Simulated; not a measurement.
**Single-point calculation, with input and output: BH4 (charge −1)**

- system: BH4, charge −1
- method: RKS rPW86-PBE/def2-mTZVPP

The geometry comes from this level: PBE0-D4/def2-TZVPD.

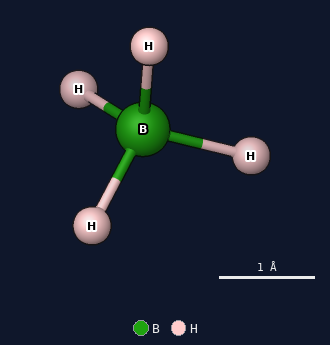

The structure as given in the input (ball-and-stick view, seen at a tilt). Bond lengths as drawn: B–H 1.24 Å.

## Key numbers

- outcome: converged
- total energy: −744.1492 eV
- SCF solution under orbital rotations: stable
- largest force (length of the vector): 0.007 eV/Å
- hardware: 4 threads of Arm Neoverse V2, 23 GiB of memory available, shared host
- peak memory: 0.13 GiB

## Input file
```yaml
crystal:
  periodic: [false, false, false]
  atoms:
    - {symbol: B, position_ang: [0.000000, -0.000011, -0.000004]}
    - {symbol: H, position_ang: [0.011982, -0.020613, 1.239409]}
    - {symbol: H, position_ang: [1.164664, 0.011970, -0.424347]}
    - {symbol: H, position_ang: [-0.592576, 1.016325, -0.390667]}
    - {symbol: H, position_ang: [-0.584069, -1.007670, -0.424382]}
basis:
  gaussian: {orbitals: def2-mTZVPP}
total_charge: -1
hamiltonian: {xc: {name: rPW86-PBE}}
scf: {lower_state_search: light}
output: {forces: true}
```

Command:
```bash
dft run in.yaml --threads 4 --pin off --events-out ev --progress --plain --max-ram 3916MiB
```

## The program's output
```
Functional definition: rPW86-PBE
  name "rPW86-PBE"
  cite "Murray, Lee & Langreth, J. Chem. Theory Comput. 5, 2754 (2009) doi:10.1021/ct900365q"
  cite "Perdew, Burke & Ernzerhof, Phys. Rev. Lett. 77, 3865 (1996) doi:10.1103/PhysRevLett.77.3865"
  parent pbe
  exchange = rpw86_x
  correlation = pbe_c
406 factors; their error is unknown
mean field evaluation 1: about -743.2802 eV, gradient 1.5e1 eV
mean field evaluation 2: about -742.5045 eV, gradient 2.1e1 eV
mean field evaluation 4: about -744.1569 eV, gradient 8.0e-2 eV
mean field evaluation 8: about -744.1491 eV, gradient 6.6e-4 eV
mean field -744.14908943 eV, -27.3469746343 hartree, gradient 6.7e-5 eV, S^2 0.000000; 0 other end points of the search recorded, 0 dependent functions left out
the calculation of the forces begins
reference -744.14918874 eV, -27.3469782837 hartree; 5, 5 occupied and 34, 34 virtual orbitals, 406 factors
Total energy: -744.14918874 eV, -27.3469782837 hartree
Atom 0 at     0.000000    -0.000011    -0.000004 Å, force    -0.000011     0.000532     0.000378 eV/Å
Atom 1 at     0.011982    -0.020613     1.239409 Å, force    -0.000066     0.000138    -0.007337 eV/Å
Atom 2 at     1.164664     0.011970    -0.424347 Å, force    -0.006507    -0.000113     0.002386 eV/Å
Atom 3 at    -0.592576     1.016325    -0.390667 Å, force     0.003438    -0.005963     0.002314 eV/Å
Atom 4 at    -0.584069    -1.007670    -0.424382 Å, force     0.003147     0.005406     0.002259 eV/Å
Dipole moment:    -0.000000    -0.000013    -0.000011 e Å
```

Timing: the run behind this (5 atoms in its input) took 0.3 s of wall time on 4 threads of Arm Neoverse V2. The machine was shared with other jobs. The program was a development build.
